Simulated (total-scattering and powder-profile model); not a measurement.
# NaGaGe₂O₆: the same G(r) from short and from long data

NaGaGe₂O₆ in the monoclinic space group C2/c; a = 9.928 Å, b = 8.855 Å, c = 5.468 Å and β = 107.5°. G(r) was computed from the structure for X-rays, with the data cut at Q = 8, 16 and 27 Å⁻¹.

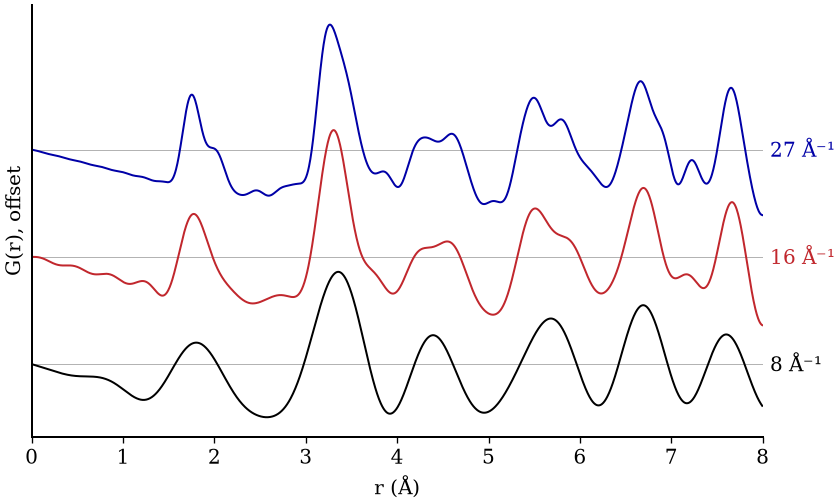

Two distances can be told apart only if they differ by about π/Q_max, which is 0.39 Å at 8 Å⁻¹ and 0.12 Å at 27 Å⁻¹. Thermal motion sets another limit: the pairs at the first distance alone give a peak about 0.21 Å wide, however far the data go. The cut also leaves ripples around every peak, with a period of about 2π/Q_max, 0.79 Å in the lowest curve. They are no distances, though they look like small peaks.
